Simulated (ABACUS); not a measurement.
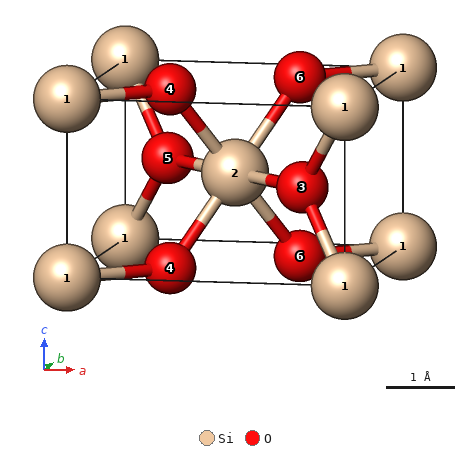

**Figure 1.** The input geometry (ball-and-stick view of the cell of the calculation, seen slightly off an axis; atoms are numbered from 1 in the order of the input). An atom can appear more than once, as a periodic image. Near neighbours in the periodic cell (some may lie outside the picture): Si has 6 O at 1.78 to 1.84 Å; O has 3 Si at 1.78 to 1.84 Å.

## Band-structure run of SiO₂ (part 1 of 2)

The run: band-structure run of SiO₂ (6 atoms in the cell). Method and program: Kohn-Sham DFT of a periodic cell, LDA, PseudoDojo NC SR 0.4.1 LDA stringent, no spin polarisation (ABACUS 3.10.1).

The structure derives from a Materials Project entry. It belongs to a series of runs on one base structure; here: bands on the converged density.

**Input**
```
INPUT_PARAMETERS
suffix              SiO2
calculation         nscf
basis_type          pw
pseudo_dir          ./
symmetry            -1
dft_functional      pz
ecutwfc             92.0
pseudo_rcut         7
nspin               1
nbands              26
ks_solver           dav
smearing_method     fd
smearing_sigma      0.00367493
scf_thr             1e-08
scf_nmax            100
mixing_type         broyden
mixing_beta         0.7
init_chg            file
pw_diag_thr         1e-07
out_band            1
kpar                4
```

**File STRU**
```
ATOMIC_SPECIES
Si 28.0850 Si.upf
O 15.9990 O.upf

LATTICE_CONSTANT
1.8897261246

LATTICE_VECTORS
4.2331690000 0.0000000000 0.0000000000
0.0000000000 4.2331690000 0.0000000000
0.0000000000 0.0000000000 2.6934950000

ATOMIC_POSITIONS
Cartesian

Si
0.0
2
0.0000000000 0.0000000000 0.0000000000 1 1 1
2.1165845000 2.1165845000 1.3467475000 1 1 1

O
0.0
4
3.4154858428 0.8176831572 1.3467475000 1 1 1
1.2989013428 1.2989013428 0.0000000000 1 1 1
0.8176831572 3.4154858428 1.3467475000 1 1 1
2.9342676572 2.9342676572 0.0000000000 1 1 1
```

**File KPT**
```
K_POINTS
12
Line
0.00000000 0.00000000 0.00000000 6 // G
0.00000000 0.50000000 0.00000000 6 // X
0.50000000 0.50000000 0.00000000 6 // M
0.00000000 0.00000000 0.00000000 6 // G
0.00000000 0.00000000 0.50000000 6 // Z
0.00000000 0.50000000 0.50000000 6 // R
0.50000000 0.50000000 0.50000000 6 // A
0.00000000 0.00000000 0.50000000 1 // Z
0.00000000 0.50000000 0.00000000 6 // X
0.00000000 0.50000000 0.50000000 1 // R
0.50000000 0.50000000 0.00000000 6 // M
0.50000000 0.50000000 0.50000000 1 // A
```

Machine: 4 threads of Intel Xeon (Granite Rapids), 32 GiB of memory available, shared host.

Launched with:
```bash
OMP_NUM_THREADS=1 mpirun -np 4 abacus > log
```

**Output**
```
ABACUS v3.10.1

               Atomic-orbital Based Ab-initio Computation at UStc

 ------------------------------------------------------------------------------------

 READING GENERAL INFORMATION
                           global_out_dir = OUT.SiO2/
                           global_in_card = INPUT
                               pseudo_dir = ./
                              orbital_dir =
                                    DSIZE = 4
                                    GSIZE = 1

 READING UNITCELL INFORMATION
                                    ntype = 2
                  lattice constant (Bohr) = 1.88973
              lattice constant (Angstrom) = 1

 READING ATOM TYPE 1
                               atom label = Si
                      L=0, number of zeta = 1
                      L=1, number of zeta = 1
                      L=2, number of zeta = 1
             number of atom for this type = 2

 READING ATOM TYPE 2
                               atom label = O
                      L=0, number of zeta = 1
                      L=1, number of zeta = 1
                      L=2, number of zeta = 1
             number of atom for this type = 4

                        TOTAL ATOM NUMBER = 6
CARTESIAN COORDINATES ( UNIT =       1.889726124600 Bohr ).
    atom                   x                   y                   z     mag                  vx                  vy                  vz
tauc_Si1            0.0000000000        0.0000000000        0.0000000000  0.0000        0.0000000000        0.0000000000        0.0000000000
tauc_Si2            2.1165845000        2.1165845000        1.3467475000  0.0000        0.0000000000        0.0000000000        0.0000000000
tauc_O1            3.4154858428        0.8176831572        1.3467475000  0.0000        0.0000000000        0.0000000000        0.0000000000
tauc_O2            1.2989013428        1.2989013428        0.0000000000  0.0000        0.0000000000        0.0000000000        0.0000000000
tauc_O3            0.8176831572        3.4154858428        1.3467475000  0.0000        0.0000000000        0.0000000000        0.0000000000
tauc_O4            2.9342676572        2.9342676572        0.0000000000  0.0000        0.0000000000        0.0000000000        0.0000000000

                          Volume (Bohr^3) = 325.72
                             Volume (A^3) = 48.2666

 Lattice vectors: (Cartesian coordinate: in unit of a_0)
             +4.23317                  +0                  +0
                   +0            +4.23317                  +0
                   +0                  +0            +2.69349
 Reciprocal vectors: (Cartesian coordinate: in unit of 2 pi/a_0)
             +0.23623                  -0                  +0
                   -0            +0.23623                  -0
                   +0                  -0           +0.371265
 The esolver type has been set to : ksdft_pw

                PAO radial cut off (Bohr) = 7

 Read in pseudopotential file is Si.upf
                     pseudopotential type = NC
          exchange-correlation functional = SLAPWNOGXNOGC
                 nonlocal core correction = 1
                        valence electrons = 4
                                     lmax = 2
                           number of zeta = 2
                     number of projectors = 6
                           L of projector = 0
                           L of projector = 0
                           L of projector = 1
                           L of projector = 1
                           L of projector = 2
                           L of projector = 2
 XC functional updated to : pz
          exchange-correlation functional = PZ
                PAO radial cut off (Bohr) = 7

 Read in pseudopotential file is O.upf
                     pseudopotential type = NC
          exchange-correlation functional = SLA PW NOGXNOGC
                 nonlocal core correction = 1
                        valence electrons = 6
                                     lmax = 2
                           number of zeta = 2
                     number of projectors = 5
                           L of projector = 0
                           L of projector = 0
                           L of projector = 1
                           L of projector = 1
                           L of projector = 2
 XC functional updated to : pz
          exchange-correlation functional = PZ
     initial pseudo atomic orbital number = 24

 SETUP THE ELECTRONS NUMBER
            electron number of element Si = 4
      total electron number of element Si = 8
             electron number of element O = 6
       total electron number of element O = 24
            AUTOSET number of electrons:  = 32
                           occupied bands = 16
                                   NBANDS = 26
                                   NLOCAL = 54

 SETUP THE PLANE WAVE BASIS
 energy cutoff for charge/potential (unit:Ry) = 368
            fft grid for charge/potential = [ 50, 50, 32 ]
                        fft grid division = [ 1, 1, 1 ]
        big fft grid for charge/potential = [ 50, 50, 32 ]
                                     nbxx = 80000
                                     nrxx = 80000

 SETUP PLANE WAVES FOR CHARGE/POTENTIAL
                    number of plane waves = 38835
                         number of sticks = 1885

 PARALLEL PW FOR CHARGE/POTENTIAL
     PROC   COLUMNS(POT)             PW
        1           1885          38835
 --------------- sum -------------------
        1           1885          38835
                            number of |g| = 2329
                                  max |g| = 33.2595
                                  min |g| = 0

----------- Double Check Mixing Parameters Begin ------------
mixing_type: broyden
mixing_beta: 0.7
mixing_gg0: 1
mixing_gg0_min: 0.1
mixing_ndim: 8
----------- Double Check Mixing Parameters End ------------

 SETUP K-POINTS
                                    nspin = 1
                                   nkstot = 57
K-POINTS DIRECT COORDINATES
 KPOINTS    DIRECT_X    DIRECT_Y    DIRECT_Z  WEIGHT
       1  0.00000000  0.00000000  0.00000000  1.0000
       2  0.00000000  0.08333333  0.00000000  1.0000
       3  0.00000000  0.16666667  0.00000000  1.0000
       4  0.00000000  0.25000000  0.00000000  1.0000
       5  0.00000000  0.33333333  0.00000000  1.0000
       6  0.00000000  0.41666667  0.00000000  1.0000
       7  0.00000000  0.50000000  0.00000000  1.0000
       8  0.08333333  0.50000000  0.00000000  1.0000
       9  0.16666667  0.50000000  0.00000000  1.0000
      10  0.25000000  0.50000000  0.00000000  1.0000
      11  0.33333333  0.50000000  0.00000000  1.0000
      12  0.41666667  0.50000000  0.00000000  1.0000
      13  0.50000000  0.50000000  0.00000000  1.0000
      14  0.41666667  0.41666667  0.00000000  1.0000
      15  0.33333333  0.33333333  0.00000000  1.0000
      16  0.25000000  0.25000000  0.00000000  1.0000
      17  0.16666667  0.16666667  0.00000000  1.0000
      18  0.08333333  0.08333333  0.00000000  1.0000
      19  0.00000000  0.00000000  0.00000000  1.0000
      20  0.00000000  0.00000000  0.08333333  1.0000
      21  0.00000000  0.00000000  0.16666667  1.0000
      22  0.00000000  0.00000000  0.25000000  1.0000
      23  0.00000000  0.00000000  0.33333333  1.0000
      24  0.00000000  0.00000000  0.41666667  1.0000
      25  0.00000000  0.00000000  0.50000000  1.0000
      26  0.00000000  0.08333333  0.50000000  1.0000
      27  0.00000000  0.16666667  0.50000000  1.0000
      28  0.00000000  0.25000000  0.50000000  1.0000
      29  0.00000000  0.33333333  0.50000000  1.0000
      30  0.00000000  0.41666667  0.50000000  1.0000
[... 27 further k points ...]

           k-point number in this process = 15
       minimum distributed K point number = 14

[... K-POINTS CARTESIAN COORDINATES: 15 rows ...]

[... K-POINTS DIRECT COORDINATES: 15 rows ...]

 SETUP PLANE WAVES FOR WAVE FUNCTIONS
     energy cutoff for wavefunc (unit:Ry) = 92
              fft grid for wave functions = [ 50, 50, 32 ]
                    number of plane waves = 5717
                         number of sticks = 517

 PARALLEL PW FOR WAVE FUNCTIONS
     PROC   COLUMNS(POT)             PW
        1            517           5717
 --------------- sum -------------------
        1            517           5717

 SETUP NONLOCAL PSEUDOPOTENTIALS IN PLANE WAVE BASIS
 Si non-local projectors:
 projector 1 L=0
 projector 2 L=0
 projector 3 L=1
 projector 4 L=1
 projector 5 L=2
 projector 6 L=2
 O non-local projectors:
 projector 1 L=0
 projector 2 L=0
 projector 3 L=1
 projector 4 L=1
 projector 5 L=2
      TOTAL NUMBER OF NONLOCAL PROJECTORS = 88

 Init Non-Local PseudoPotential table :
 Init Non-Local-Pseudopotential done.

                                     npwx = 4887

 Make real space PAO into reciprocal space.
       max mesh points in Pseudopotential = 701
     dq(describe PAO in reciprocal space) = 0.01
                                    max q = 1155

 number of pseudo atomic orbitals for Si is 2
WARNING: norm of atomic wavefunction # 1 of atomic type Si is 0.999877, renormalized
WARNING: norm of atomic wavefunction # 2 of atomic type Si is 0.996323, renormalized

 number of pseudo atomic orbitals for O is 2
WARNING: norm of atomic wavefunction # 2 of atomic type O is 0.99998, renormalized

 -------------------------------------------
 NONSELF-CONSISTENT
 -------------------------------------------
                                 init_chg = file
 try to read charge from file
 Read in the charge density: OUT.SiO2//SiO2-CHARGE-DENSITY.restart

 PW ALGORITHM --------------- ION=   1  ELEC=   1--------------------------------
```
